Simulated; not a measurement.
# C₂H₂F₄: geometry at several levels

Wanted for C₂H₂F₄: geometry at several levels.

Program: an electronic-structure code. Level of theory: the levels named in each step. These are calculated values, not measurements.

**What was measured.**

NIST CCCBDB Release 22 (SRD 101), experimental dipoles reports, for the gas of C2H2F4: dipole moment 2.058 D.

The runs below are set against these values where they give the same quantity.

## (1) Starting point

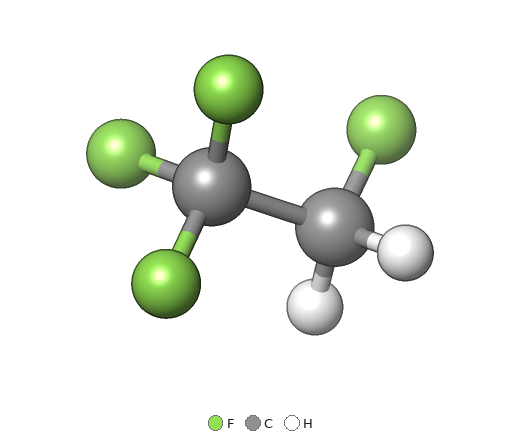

Start, viewed from a chosen angle; fluorine green, carbon grey, hydrogen white.

Structure file:

```xyz
8

F     1.8627    0.0785   -0.6898
C     1.1253   -0.3525    0.3660
C    -0.3522   -0.0213    0.1438
F    -1.0730   -0.4555    1.1897
F    -0.8499   -0.6084   -0.9458
F    -0.5733    1.2874    0.0314
H     1.2439   -1.4382    0.4467
H     1.4767    0.1569    1.2689
```

## (2) A rough first relaxation, PBE-D4/def2-SVP

This run stands in another session on the same molecule. It ended at:

```xyz
8

F     1.8619    0.0946   -0.7159
C     1.1231   -0.3463    0.3526
C    -0.3527   -0.0222    0.1434
F    -1.0560   -0.4692    1.2115
F    -0.8409   -0.6180   -0.9625
F    -0.5593    1.3044    0.0274
H     1.2248   -1.4475    0.4663
H     1.4595    0.1511    1.2882
```

## (3) Relaxation, HF/STO-3G

Contents of input.yaml:

```yaml
crystal:
  periodic: [false, false, false]
  atoms:
    - { symbol: F, position_ang: [1.86191165, 0.09459137, -0.71590707] }
    - { symbol: C, position_ang: [1.12309784, -0.34633345, 0.35263079] }
    - { symbol: C, position_ang: [-0.35273437, -0.02219305, 0.14343081] }
    - { symbol: F, position_ang: [-1.05601861, -0.46915091, 1.21147595] }
    - { symbol: F, position_ang: [-0.84091706, -0.61797612, -0.96252509] }
    - { symbol: F, position_ang: [-0.55932941, 1.30442852, 0.02737427] }
    - { symbol: H, position_ang: [1.22475275, -1.44748071, 0.46632728] }
    - { symbol: H, position_ang: [1.4595072, 0.15105436, 1.28817306] }
basis:
  gaussian: { orbitals: STO-3G }
hamiltonian:
  xc: hf
relax:
  f_tol: 0.002
  max_steps: 150
```

Run with:

```bash
> dft run input.yaml --threads 4 --pin off --max-ram 10240MiB --backend cpu --events-out ev --progress --plain --runs-dir out
```

Log, shortened:

```text
Warning: RAYON_NUM_THREADS=4 ignored (pool sized by the plan → 4); use --threads N
[...]
Functional definition: HF
[...]
501 factors; integrals over basis functions are off by at most 8.3e-6 eV
[...]
mean field -12738.39882248 eV, -468.1275223292 hartree, gradient 5.8e-6 eV, S^2 0.000000; 0 other end points of the search recorded, 0 dependent functions left out
[...]
reference -12738.39882248 eV, -468.1275223292 hartree; 25, 25 occupied and 7, 7 virtual orbitals, 501 factors
relax step   1: F+E_penalty+E_count = -12738.39882248 eV  Δ(F+E_penalty+E_count) = +0.000e0 eV  max|allowed force component| = 2.012e0 eV/Å  Δτ_max = 0.0000 Å  (25 SCF iters, accepted)
[...]
relax step   4: F+E_penalty+E_count = -12738.53552274 eV  Δ(F+E_penalty+E_count) = -6.220e-5 eV  max|allowed force component| = 5.279e-3 eV/Å  Δτ_max = 0.0016 Å  (24 SCF iters, accepted)
[...]
relax step   5: F+E_penalty+E_count = -12738.53552446 eV  Δ(F+E_penalty+E_count) = -1.717e-6 eV  max|allowed force component| = 1.344e-3 eV/Å  Δτ_max = 0.0003 Å  (23 SCF iters, accepted)
501 factors; integrals over basis functions are off by at most 7.7e-6 eV
[...]
mean field -12738.53552446 eV, -468.1325460343 hartree, gradient 1.8e-5 eV, S^2 0.000000; 1 other end points of the search recorded, 0 dependent functions left out
[...]
reference -12738.53552446 eV, -468.1325460343 hartree; 25, 25 occupied and 7, 7 virtual orbitals, 501 factors
Total energy: -12738.53552446 eV, -468.1325460343 hartree
Atom 0 at     1.899657     0.092260    -0.721848 Å, force     0.000401     0.000083    -0.000203 eV/Å
Atom 1 at     1.156222    -0.352524     0.355179 Å, force    -0.000091     0.000128    -0.000246 eV/Å
Atom 2 at    -0.379740    -0.020860     0.148357 Å, force     0.000449    -0.000740     0.001344 eV/Å
Atom 3 at    -1.106611    -0.468140     1.224146 Å, force    -0.000453     0.000029     0.000115 eV/Å
Atom 4 at    -0.869391    -0.627869    -0.980748 Å, force     0.000061     0.000613    -0.000137 eV/Å
Atom 5 at    -0.582227     1.331008     0.027732 Å, force    -0.000042    -0.000261    -0.000619 eV/Å
Atom 6 at     1.255857    -1.439592     0.474827 Å, force    -0.000194    -0.000216    -0.000288 eV/Å
Atom 7 at     1.486503     0.132657     1.283335 Å, force    -0.000131     0.000364     0.000034 eV/Å
Dipole moment:     0.156902    -0.132728     0.213355 e Å
```

Run time: 6.9 s. Hardware: 4 threads of Intel Xeon at 2.50GHz (Skylake/Cascade Lake), shared host; peak memory 0.097 GiB.

Relaxation path:

| step | energy from step 1 (eV) | largest force component (eV/Å) |
| --- | --- | --- |
| 1 | 0.0000 | 2.0119 |
| 2 | -0.1318 | 0.4913 |
| 3 | -0.1366 | 0.0490 |
| 4 | -0.1367 | 0.0053 |
| 5 | -0.1367 | 0.0013 |

Step 1 is the start.

Before: Bond lengths: F1–C2 1.372 Å, C2–C3 1.525 Å, C3–F4 1.355 Å, C3–F5 1.348 Å, C3–F6 1.348 Å, C2–H7 1.112 Å, C2–H8 1.112 Å. Angles: F1–C2–C3 110.2°, F1–C2–H7 110.4°, F1–C2–H8 110.4°, C3–C2–H7 108.2°, C3–C2–H8 108.2°, H7–C2–H8 109.2°, C2–C3–F4 108.9°, C2–C3–F5 111.7°, C2–C3–F6 111.7°, F4–C3–F5 108.2°, F4–C3–F6 108.2°, F5–C3–F6 108.0°.

After: Bond lengths: F1–C2 1.382 Å, C2–C3 1.585 Å, C3–F4 1.373 Å, C3–F5 1.372 Å, C3–F6 1.372 Å, C2–H7 1.098 Å, C2–H8 1.098 Å. Angles: F1–C2–C3 110.6°, F1–C2–H7 110.8°, F1–C2–H8 110.8°, C3–C2–H7 108.0°, C3–C2–H8 108.0°, H7–C2–H8 108.5°, C2–C3–F4 110.0°, C2–C3–F5 111.1°, C2–C3–F6 111.1°, F4–C3–F5 108.2°, F4–C3–F6 108.2°, F5–C3–F6 108.1°.

## (4) Relaxation, HF/6-31G*

input.yaml, as its differences from that of step 3:

```diff
@@ -12,3 +12,3 @@
 basis:
-  gaussian: { orbitals: STO-3G }
+  gaussian: { orbitals: "6-31G*" }
 hamiltonian:
```

Run with:

```bash
> dft run input.yaml --threads 4 --pin off --max-ram 10240MiB --backend cpu --events-out ev --progress --plain --runs-dir out
```

Log, shortened:

```text
Warning: RAYON_NUM_THREADS=4 ignored (pool sized by the plan → 4); use --threads N
[...]
[... 1 set-up line as earlier in the session ...]
[...]
940 factors; integrals over basis functions are off by at most 3.6e-4 eV
[...]
mean field -12915.96811836 eV, -474.6530735921 hartree, gradient 1.3e-5 eV, S^2 0.000000; 0 other end points of the search recorded, 0 dependent functions left out
[...]
reference -12915.96811836 eV, -474.6530735921 hartree; 25, 25 occupied and 69, 69 virtual orbitals, 940 factors
relax step   1: F+E_penalty+E_count = -12915.96811836 eV  Δ(F+E_penalty+E_count) = +0.000e0 eV  max|allowed force component| = 1.688e0 eV/Å  Δτ_max = 0.0000 Å  (32 SCF iters, accepted)
[...]
relax step   5: F+E_penalty+E_count = -12916.10909740 eV  Δ(F+E_penalty+E_count) = -2.372e-5 eV  max|allowed force component| = 9.458e-3 eV/Å  Δτ_max = 0.0028 Å  (24 SCF iters, accepted)
[...]
reference -12916.10910152 eV, -474.6582546276 hartree; 25, 25 occupied and 69, 69 virtual orbitals, 940 factors
Total energy: -12916.10910152 eV, -474.6582546276 hartree
Atom 0 at     1.820546     0.092607    -0.699429 Å, force     0.000157     0.000173    -0.000306 eV/Å
Atom 1 at     1.110343    -0.351496     0.366232 Å, force     0.000664    -0.000658     0.001085 eV/Å
Atom 2 at    -0.344950    -0.025141     0.146753 Å, force     0.000090     0.000016    -0.000005 eV/Å
Atom 3 at    -1.047510    -0.455371     1.182954 Å, force     0.000031     0.000294    -0.000556 eV/Å
Atom 4 at    -0.816315    -0.607130    -0.937236 Å, force    -0.000214    -0.000055     0.000310 eV/Å
Atom 5 at    -0.540686     1.272554     0.030099 Å, force    -0.000196    -0.000189     0.000191 eV/Å
Atom 6 at     1.224790    -1.421127     0.458692 Å, force    -0.000352    -0.000410    -0.000700 eV/Å
Atom 7 at     1.454051     0.142044     1.262916 Å, force    -0.000181     0.000827    -0.000020 eV/Å
Dipole moment:     0.201807    -0.203764     0.338529 e Å
```

Run time: 17 s. Hardware: 4 threads of Intel Xeon at 2.50GHz (Skylake/Cascade Lake), shared host; peak memory 0.18 GiB.

Step by step:

```
step  energy from step 1 (eV)  largest force component (eV/Å)
   1                   0.0000                          1.6878
   2                  -0.1294                          0.5858
   3                  -0.1407                          0.0649
   4                  -0.1410                          0.0151
   5                  -0.1410                          0.0095
   6                  -0.1410                          0.0011
```

Step 1 is the start.

Before: Bond lengths: F1–C2 1.372 Å, C2–C3 1.525 Å, C3–F4 1.355 Å, C3–F5 1.348 Å, C3–F6 1.348 Å, C2–H7 1.112 Å, C2–H8 1.112 Å. Angles: F1–C2–C3 110.2°, F1–C2–H7 110.4°, F1–C2–H8 110.4°, C3–C2–H7 108.2°, C3–C2–H8 108.2°, H7–C2–H8 109.2°, C2–C3–F4 108.9°, C2–C3–F5 111.7°, C2–C3–F6 111.7°, F4–C3–F5 108.2°, F4–C3–F6 108.2°, F5–C3–F6 108.0°.

After: Bond lengths: F1–C2 1.355 Å, C2–C3 1.507 Å, C3–F4 1.324 Å, C3–F5 1.318 Å, C3–F6 1.318 Å, C2–H7 1.080 Å, C2–H8 1.080 Å. Angles: F1–C2–C3 108.7°, F1–C2–H7 109.7°, F1–C2–H8 109.7°, C3–C2–H7 109.2°, C3–C2–H8 109.2°, H7–C2–H8 110.4°, C2–C3–F4 109.1°, C2–C3–F5 111.7°, C2–C3–F6 111.7°, F4–C3–F5 108.1°, F4–C3–F6 108.1°, F5–C3–F6 108.0°.

## (5) Relaxation, LDA/def2-SVP

input.yaml, as its differences from that of step 4:

```diff
@@ -12,5 +12,5 @@
 basis:
-  gaussian: { orbitals: "6-31G*" }
+  gaussian: { orbitals: def2-SVP }
 hamiltonian:
-  xc: hf
+  xc: lda
 relax:
```

Run with:

```bash
> dft run input.yaml --threads 4 --pin off --max-ram 10240MiB --backend cpu --events-out ev --progress --plain --runs-dir out
```

Log, shortened:

```text
Warning: RAYON_NUM_THREADS=4 ignored (pool sized by the plan → 4); use --threads N
[...]
Functional definition: SPW92
[...]
1024 factors; their error is unknown
[...]
mean field -12876.17447330 eV, -473.1906841092 hartree, gradient 5.3e-5 eV, S^2 0.000000; 0 other end points of the search recorded, 0 dependent functions left out
[...]
reference -12876.17449012 eV, -473.1906847275 hartree; 25, 25 occupied and 69, 69 virtual orbitals, 1024 factors
relax step   1: F+E_penalty+E_count = -12876.17447330 eV  Δ(F+E_penalty+E_count) = +0.000e0 eV  max|allowed force component| = 9.388e-1 eV/Å  Δτ_max = 0.0000 Å  (25 SCF iters, accepted)
[...]
relax step   5: F+E_penalty+E_count = -12876.21863309 eV  Δ(F+E_penalty+E_count) = -1.140e-5 eV  max|allowed force component| = 3.514e-3 eV/Å  Δτ_max = 0.0006 Å  (19 SCF iters, accepted)
[...]
reference -12876.21865059 eV, -473.1923075948 hartree; 25, 25 occupied and 69, 69 virtual orbitals, 1024 factors
Total energy: -12876.21865059 eV, -473.1923075948 hartree
Atom 0 at     1.833315     0.096178    -0.710179 Å, force     0.000773     0.000303    -0.000702 eV/Å
Atom 1 at     1.114165    -0.341661     0.346031 Å, force    -0.000462     0.000017     0.000096 eV/Å
Atom 2 at    -0.343352    -0.024037     0.144162 Å, force     0.000042     0.000206    -0.000378 eV/Å
Atom 3 at    -1.034583    -0.464933     1.197734 Å, force    -0.000552    -0.000240     0.000662 eV/Å
Atom 4 at    -0.822604    -0.611274    -0.948283 Å, force     0.000258     0.000302     0.000369 eV/Å
Atom 5 at    -0.544557     1.285139     0.027767 Å, force     0.000208    -0.000552    -0.000135 eV/Å
Atom 6 at     1.211561    -1.446477     0.465222 Å, force    -0.000132    -0.000067    -0.000015 eV/Å
Atom 7 at     1.446325     0.154004     1.288526 Å, force    -0.000134     0.000031     0.000103 eV/Å
Dipole moment:     0.176088    -0.165232     0.271002 e Å
```

Run time: 10 s. Hardware: 4 threads of Intel Xeon at 2.50GHz (Skylake/Cascade Lake), shared host; peak memory 0.13 GiB.

The steps of the relaxation:

```csv
step,E - E(step 1) (eV),largest force component (eV/Å)
1,0.0000,0.9388
2,-0.0373,0.3868
3,-0.0441,0.0413
4,-0.0441,0.0189
5,-0.0442,0.0035
6,-0.0442,0.0008
```

Step 1 is the start.

Before: Bond lengths: F1–C2 1.372 Å, C2–C3 1.525 Å, C3–F4 1.355 Å, C3–F5 1.348 Å, C3–F6 1.348 Å, C2–H7 1.112 Å, C2–H8 1.112 Å. Angles: F1–C2–C3 110.2°, F1–C2–H7 110.4°, F1–C2–H8 110.4°, C3–C2–H7 108.2°, C3–C2–H8 108.2°, H7–C2–H8 109.2°, C2–C3–F4 108.9°, C2–C3–F5 111.7°, C2–C3–F6 111.7°, F4–C3–F5 108.2°, F4–C3–F6 108.2°, F5–C3–F6 108.0°.

After: Bond lengths: F1–C2 1.351 Å, C2–C3 1.505 Å, C3–F4 1.335 Å, C3–F5 1.330 Å, C3–F6 1.330 Å, C2–H7 1.115 Å, C2–H8 1.115 Å. Angles: F1–C2–C3 110.0°, F1–C2–H7 111.0°, F1–C2–H8 111.0°, C3–C2–H7 107.9°, C3–C2–H8 107.9°, H7–C2–H8 108.9°, C2–C3–F4 109.0°, C2–C3–F5 111.5°, C2–C3–F6 111.5°, F4–C3–F5 108.4°, F4–C3–F6 108.4°, F5–C3–F6 108.0°.

## (6) Relaxation, PBE-D4/def2-SVP

input.yaml, as its differences from that of step 5:

```diff
@@ -14,3 +14,4 @@
 hamiltonian:
-  xc: lda
+  xc: pbe
+  dispersion: d4
 relax:
```

Run with:

```bash
> dft run input.yaml --threads 4 --pin off --max-ram 10240MiB --backend cpu --events-out ev --progress --plain --runs-dir out
```

Log, shortened:

```text
Warning: RAYON_NUM_THREADS=4 ignored (pool sized by the plan → 4); use --threads N
[...]
Functional definition: PBE
[...]
1024 factors; their error is unknown
[...]
mean field -12951.35023152 eV, -475.9533422680 hartree, gradient 5.4e-5 eV, S^2 0.000000; 0 other end points of the search recorded, 0 dependent functions left out
[...]
reference -12951.35024938 eV, -475.9533429244 hartree; 25, 25 occupied and 69, 69 virtual orbitals, 1024 factors
relax step   1: F+E_penalty+E_count = -12951.46932807 eV  Δ(F+E_penalty+E_count) = +0.000e0 eV  max|allowed force component| = 1.589e-2 eV/Å  Δτ_max = 0.0000 Å  (25 SCF iters, accepted)
[...]
relax step   2: F+E_penalty+E_count = -12951.46933403 eV  Δ(F+E_penalty+E_count) = -5.955e-6 eV  max|allowed force component| = 7.336e-3 eV/Å  Δτ_max = 0.0004 Å  (18 SCF iters, accepted)
[...]
reference -12951.35025201 eV, -475.9533430209 hartree; 25, 25 occupied and 69, 69 virtual orbitals, 1024 factors
Total energy: -12951.46935367 eV, -475.9577199263 hartree
Atom 0 at     1.862039     0.094598    -0.715573 Å, force    -0.000135    -0.000008     0.000269 eV/Å
Atom 1 at     1.122798    -0.346268     0.352540 Å, force     0.000751     0.000025    -0.000177 eV/Å
Atom 2 at    -0.352394    -0.022263     0.143313 Å, force    -0.000446    -0.000242    -0.000411 eV/Å
Atom 3 at    -1.055178    -0.469188     1.211641 Å, force     0.000174    -0.000061     0.000179 eV/Å
Atom 4 at    -0.841139    -0.617925    -0.962458 Å, force    -0.000295    -0.000124    -0.000096 eV/Å
Atom 5 at    -0.559352     1.304408     0.027137 Å, force    -0.000144     0.000655    -0.000100 eV/Å
Atom 6 at     1.224503    -1.447375     0.466190 Å, force     0.000047    -0.000197     0.000064 eV/Å
Atom 7 at     1.458992     0.150954     1.288189 Å, force     0.000047    -0.000048     0.000272 eV/Å
Dipole moment:     0.176495    -0.165704     0.271904 e Å
```

Run time: 8.1 s. Hardware: 4 threads of Intel Xeon at 2.50GHz (Skylake/Cascade Lake), shared host; peak memory 0.14 GiB.

Step by step:

```
step  energy from step 1 (eV)  largest force component (eV/Å)
   1                   0.0000                          0.0159
   2                   0.0000                          0.0073
   3                   0.0000                          0.0008
```

Step 1 is the start.

Before: Bond lengths: F1–C2 1.372 Å, C2–C3 1.525 Å, C3–F4 1.355 Å, C3–F5 1.348 Å, C3–F6 1.348 Å, C2–H7 1.112 Å, C2–H8 1.112 Å. Angles: F1–C2–C3 110.2°, F1–C2–H7 110.4°, F1–C2–H8 110.4°, C3–C2–H7 108.2°, C3–C2–H8 108.2°, H7–C2–H8 109.2°, C2–C3–F4 108.9°, C2–C3–F5 111.7°, C2–C3–F6 111.7°, F4–C3–F5 108.2°, F4–C3–F6 108.2°, F5–C3–F6 108.0°.

After: Bond lengths: F1–C2 1.372 Å, C2–C3 1.525 Å, C3–F4 1.355 Å, C3–F5 1.348 Å, C3–F6 1.348 Å, C2–H7 1.112 Å, C2–H8 1.112 Å. Angles: F1–C2–C3 110.3°, F1–C2–H7 110.4°, F1–C2–H8 110.4°, C3–C2–H7 108.2°, C3–C2–H8 108.2°, H7–C2–H8 109.2°, C2–C3–F4 108.9°, C2–C3–F5 111.7°, C2–C3–F6 111.7°, F4–C3–F5 108.2°, F4–C3–F6 108.2°, F5–C3–F6 108.0°.

## (7) The levels compared

| level | F1–C2 (Å) | C2–C3 (Å) | C3–F4 (Å) | rotational constants (MHz) | dipole (D) | CPU time |
| --- | --- | --- | --- | --- | --- | --- |
| HF/STO-3G | 1.3822 | 1.5849 | 1.3732 | 5094.2, 2620, 2590.3 | 1.42 | 15 s |
| HF/6-31G* | 1.3555 | 1.5075 | 1.3238 | 5492.1, 2866.3, 2826.2 | 2.13 | 42 s |
| LDA/def2-SVP | 1.3507 | 1.5053 | 1.3350 | 5389.5, 2835.9, 2795.7 | 1.74 | 23 s |
| PBE-D4/def2-SVP | 1.3718 | 1.5248 | 1.3546 | 5250.4, 2752.5, 2713.7 | 1.75 | 19 s |

Constants are for the commonest isotopes at the equilibrium geometry; times are CPU times of the relaxations.

## (8) What came out

| quantity | value |
| --- | --- |
| F1–C2 at PBE-D4/def2-SVP | 1.372 Å |
| C2–C3 at PBE-D4/def2-SVP | 1.525 Å |
| C3–F4 at PBE-D4/def2-SVP | 1.355 Å |

What this shows: The F1–C2 distance spreads over 0.031 Å, from LDA/def2-SVP (shortest) to HF/STO-3G. Against the measured dipole moment of C2H2F4, 2.058 D (NIST CCCBDB Release 22 (SRD 101), experimental dipoles), the calculated 1.75 D is off by -15.0 %. That is PBE-D4/def2-SVP.
